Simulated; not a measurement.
# C2H5BBrInO: a spread of methods and bases, part 2 of 2

Gaussian basis; the settings change from run to run. The steps go on from the part before.

### Step 8. wB97M-V/STO-3G

Options: coordinates scaled by 0.96, high accuracy.

in.yaml reads:

```yaml
crystal:
  periodic: [false, false, false]
  atoms:
    - {symbol: B, position_ang: [-1.451611, -1.086504, 1.315654]}
    - {symbol: O, position_ang: [-1.208993, -1.503738, 0.127938]}
    - {symbol: In, position_ang: [-0.383331, -0.442203, -1.250409]}
    - {symbol: Br, position_ang: [-1.283733, -1.036363, -3.342496]}
    - {symbol: C, position_ang: [1.085347, 0.896780, -0.868521]}
    - {symbol: C, position_ang: [1.499510, 1.119679, 0.316841]}
    - {symbol: H, position_ang: [-1.219664, 0.012861, 1.633281]}
    - {symbol: H, position_ang: [-1.910339, -1.818971, 2.085010]}
    - {symbol: H, position_ang: [1.505247, 1.408573, -1.674015]}
    - {symbol: H, position_ang: [1.107128, 0.638984, 1.153913]}
    - {symbol: H, position_ang: [2.260430, 1.810903, 0.502803]}
basis:
  gaussian: {orbitals: STO-3G}
hamiltonian: {xc: {name: wB97M-V}}
accuracy: high
output: {forces: true}
```

On the command line:

```console
dft run in.yaml --threads 4 --pin off --events-out ev --progress --plain --max-ram 10444MiB
```

Log:

```text
Functional definition: wB97M-V
  name "wB97M-V"
  cite "Mardirossian & Head-Gordon, J. Chem. Phys. 144, 214110 (2016) doi:10.1063/1.4952647"
  cite "Becke, J. Chem. Phys. 107, 8554 (1997) doi:10.1063/1.475007"
  cite "Vydrov & Van Voorhis, J. Chem. Phys. 133, 244103 (2010) doi:10.1063/1.3521275"
  # Of w^i u^j: cxij and so on, Table III.
  parameter omega = 0.3/bohr
  parameter cx = 0.15
  parameter cx01 = 1.007
  parameter cx10 = 0.259
  parameter css00 = 0.443
  parameter css04 = -1.437
  parameter css10 = -4.535
  parameter css20 = -3.390
  parameter css43 = 4.278
  parameter cos00 = 1.000
  parameter cos10 = 1.358
  parameter cos20 = 2.924
  parameter cos21 = -8.812
  parameter cos60 = -1.390
  parameter cos61 = 9.142
  parameter b = 6.0
  parameter c = 0.01
  gx(w, u) = 1 - cx + cx01*u + cx10*w
  gss(w, u) = css00 + css04*u^4 + css10*w + css20*w^2 + css43*w^4*u^3
  gos(w, u) = cos00 + cos10*w + (cos20 + cos21*u)*w^2 + (cos60 + cos61*u)*w^6
  exchange = spin_sum(e_x_unif_sr(omega)*gx(b97_w, b97_u_x)) + cx*exact_x_sr(omega) + exact_x_lr(omega)
  correlation = spin_sum(e_c_pw_mod_same_spin*gss(b97_w, b97_u_same))
      + integral(e_c_pw_mod_opposite_spin*gos(b97_w_opposite, b97_u_opposite)) + vv10(b, c)
1336 factors; integrals over basis functions are off by at most 5.7e-8 eV
307 factors; integrals over basis functions are off by at most 1.4e-9 eV
mean field evaluation 1: about -228795.7293 eV, gradient 2.3e1 eV
mean field evaluation 2: about -228796.9502 eV, gradient 2.2e1 eV
mean field evaluation 4: about -228798.1594 eV, gradient 7.0e-1 eV
mean field evaluation 8: about -228798.0677 eV, gradient 1.1e-2 eV
mean field evaluation 16: about -228798.0677 eV, gradient 4.5e-6 eV
mean field -228798.06771662 eV, -8408.1739036855 hartree, gradient 3.6e-8 eV, S^2 0.000000; 0 other end points of the search recorded, 0 dependent functions left out
the calculation of the forces begins
reference -228798.06772013 eV, -8408.1739038144 hartree; 57, 57 occupied and 13, 13 virtual orbitals, 1336 factors
Total energy: -228798.06772013 eV, -8408.1739038144 hartree
Atom 0 at    -1.451611    -1.086504     1.315654 Å, force    -0.419395     0.849362     2.150575 eV/Å
Atom 1 at    -1.208993    -1.503738     0.127938 Å, force     0.761096    -0.727389    -3.160363 eV/Å
Atom 2 at    -0.383331    -0.442203    -1.250409 Å, force     0.662922     0.509032     0.113630 eV/Å
Atom 3 at    -1.283733    -1.036363    -3.342496 Å, force    -0.014230    -0.021735     0.125405 eV/Å
Atom 4 at     1.085347     0.896780    -0.868521 Å, force    -3.985908    -3.346312    -3.187817 eV/Å
Atom 5 at     1.499510     1.119679     0.316841 Å, force     1.045642     0.707878     1.868365 eV/Å
Atom 6 at    -1.219664     0.012861     1.633281 Å, force    -0.015275     0.434449     0.344426 eV/Å
Atom 7 at    -1.910339    -1.818971     2.085010 Å, force    -0.263817    -0.345609     0.553418 eV/Å
Atom 8 at     1.505247     1.408573    -1.674015 Å, force     1.252306     1.408373    -1.659201 eV/Å
Atom 9 at     1.107128     0.638984     1.153913 Å, force    -0.827871    -1.083872     2.140969 eV/Å
Atom 10 at     2.260430     1.810903     0.502803 Å, force     1.804531     1.615821     0.710594 eV/Å
Dipole moment:     0.388237     0.272392    -0.206309 e Å
```

Wall time 21 s (4 threads of Intel Xeon at 2.80GHz, shared host); peak memory 0.73 GiB.

Largest force 6.103 eV/Å, dipole 2.48 D.

### Step 9. PBEsol/def2-SVPD

Set apart from the defaults: charge +1, multiplicity 2, coordinates scaled by 0.96, D3(BJ) dispersion, relativity set to none.

in.yaml, as its differences from that of step 8:

```diff
@@ -15,5 +15,5 @@
 basis:
-  gaussian: {orbitals: STO-3G}
-hamiltonian: {xc: {name: wB97M-V}}
-accuracy: high
-output: {forces: true}
+  gaussian: {orbitals: def2-SVPD}
+total_charge: 1
+magnetization: {spin_polarized: true, initial_magnetization: 1}
+hamiltonian: {xc: {name: PBEsol}, dispersion: d3bj, pseudopotentials: {relativity: none}}
```

The command is unchanged.

Log:

```text
Functional definition: PBEsol
  name "PBEsol"
  cite "Perdew et al., Phys. Rev. Lett. 100, 136406 (2008) doi:10.1103/PhysRevLett.100.136406"
  cite "Perdew, Burke & Ernzerhof, Phys. Rev. Lett. 77, 3865 (1996) doi:10.1103/PhysRevLett.77.3865"
  parent pbesol
  exchange = pbesol_x
  correlation = pbesol_c
1794 factors; their error is unknown
mean field evaluation 1: about -79962.2377 eV, gradient 7.6e1 eV
mean field evaluation 2: about -79647.5251 eV, gradient 2.1e2 eV
mean field evaluation 4: about -79975.3176 eV, gradient 5.3e1 eV
mean field evaluation 8: about -79991.1022 eV, gradient 3.9e0 eV
mean field evaluation 16: about -79991.1890 eV, gradient 4.2e-2 eV
mean field evaluation 32: about -79988.8823 eV, gradient 1.3e1 eV
mean field -79991.18905237 eV, -2939.6219776992 hartree, gradient 1.2e-5 eV, S^2 0.751897; 6 other end points of the search recorded, 0 dependent functions left out
reference -79991.18912358 eV, -2939.6219803164 hartree; 43, 42 occupied and 153, 154 virtual orbitals, 1794 factors
Total energy: -79991.31877176 eV, -2939.6267447991 hartree
```

Wall time 8 s (4 threads of Intel Xeon at 2.80GHz, shared host); peak memory 0.48 GiB.

⟨S²⟩ 0.752.

### Step 10. HF/def2-TZVP

Set apart from the defaults: unrestricted orbitals, relativity set to none.

in.yaml reads:

```yaml
crystal:
  periodic: [false, false, false]
  atoms:
    - {symbol: B, position_ang: [-1.512094, -1.131775, 1.370473]}
    - {symbol: O, position_ang: [-1.259368, -1.566393, 0.133269]}
    - {symbol: In, position_ang: [-0.399303, -0.460628, -1.302509]}
    - {symbol: Br, position_ang: [-1.337222, -1.079545, -3.481766]}
    - {symbol: C, position_ang: [1.130570, 0.934146, -0.904709]}
    - {symbol: C, position_ang: [1.561990, 1.166332, 0.330043]}
    - {symbol: H, position_ang: [-1.270483, 0.013396, 1.701334]}
    - {symbol: H, position_ang: [-1.989937, -1.894761, 2.171885]}
    - {symbol: H, position_ang: [1.567965, 1.467263, -1.743765]}
    - {symbol: H, position_ang: [1.153258, 0.665609, 1.201993]}
    - {symbol: H, position_ang: [2.354615, 1.886357, 0.523753]}
basis:
  gaussian: {orbitals: def2-TZVP}
magnetization: {spin_polarized: true, initial_magnetization: 0}
hamiltonian: {xc: {name: HF}, pseudopotentials: {relativity: none}}
```

Same command.

Log:

```text
Functional definition: HF
  name "HF"
  cite "Fock, Z. Phys. 61, 126 (1930) doi:10.1007/BF01340294"
  parent pbe
  exchange = exact_x
  correlation = 0
2092 factors; their error is unknown
mean field evaluation 1: about -79993.8179 eV, gradient 3.4e1 eV
mean field evaluation 2: about -79996.8567 eV, gradient 2.4e1 eV
mean field evaluation 4: about -79998.8586 eV, gradient 1.3e0 eV
mean field evaluation 8: about -80000.8875 eV, gradient 1.1e0 eV
mean field evaluation 16: about -80000.8897 eV, gradient 1.6e-4 eV
mean field evaluation 32: about -80000.8861 eV, gradient 8.4e-2 eV
mean field -80000.88965336 eV, -2939.9784682104 hartree, gradient 7.4e-6 eV, S^2 0.000000; 0 other end points of the search recorded, 0 dependent functions left out
reference -80000.88965336 eV, -2939.9784682104 hartree; 43, 43 occupied and 209, 209 virtual orbitals, 2092 factors
Total energy: -80000.88965336 eV, -2939.9784682104 hartree
```

It took 16 s on 4 threads of Intel Xeon at 2.80GHz, shared host; peak memory 1.8 GiB.

⟨S²⟩ 0.000.

### Step 11. All runs side by side

| level | charge | multiplicity | geometry | functions | energy (eV) | time |
| --- | --- | --- | --- | --- | --- | --- |
| wB97M-V/def2-mTZVP | 0 | 1 | relaxed | 168 | -80094.771 | 10 s |
| BLYP/def2-SVP | 0 | 1 | relaxed, point charge | 139 | -80086.418 | 2.8 s |
| B3LYP5/def2-mTZVPP | 0 | 1 | relaxed | 178 | -80096.507 | 12 s |
| revPBE0/STO-3G | 0 | 1 | shaken | 70 | -228784.238 | 1.4 s |
| SPW92/STO-3G | 0 | 3 | relaxed | 70 | -228490.348 | 3.7 s |
| B3LYP5/x2c-TZVPPall | 0 | 1 | relaxed | 302 | -235828.120 | 4.4 s |
| wB97M-V/STO-3G | 0 | 1 | scaled | 70 | -228798.068 | 21 s |
| PBEsol/def2-SVPD | 1 | 2 | scaled | 196 | -79991.319 | 8 s |
| HF/def2-TZVP | 0 | 1 | relaxed | 252 | -80000.890 | 16 s |

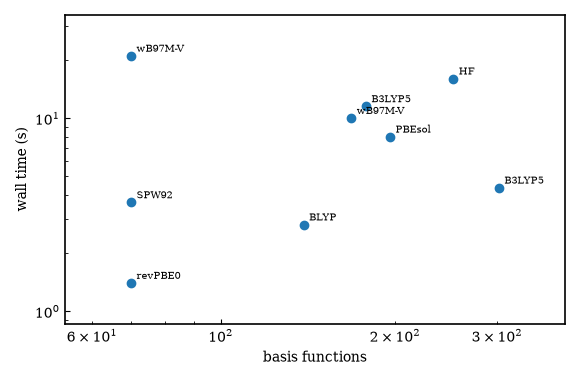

Wall time against the number of basis functions (shared host).

### Step 12. Summary of results

The summary covers parts 1 to 2.

```
                                         quantity                  value
                                             runs                      9
                                         quickest  revPBE0/STO-3G, 1.4 s
                                          slowest   wB97M-V/STO-3G, 21 s
spread of total energies, same state and geometry            155827.2 eV
                  dipole, same state and geometry         3.72 to 3.78 D
```

wB97M-V/STO-3G took 15 times as long as revPBE0/STO-3G. The jobs differ in tasks and options as well as level. The totals spread over 155827 eV; they can't be compared across methods or bases. Some of these runs are scalar-relativistic and others not, which shifts the totals of all-electron atoms past neon by several eV an atom and more; core potentials, where a basis has them, take the core out of the total altogether. At the PBE0-D4/def2-TZVP geometry and in the same state, the sound runs without point charges leave forces up to 0.49 eV/Å (B3LYP5/def2-mTZVPP), against 19.7 eV/Å where the atoms were moved.
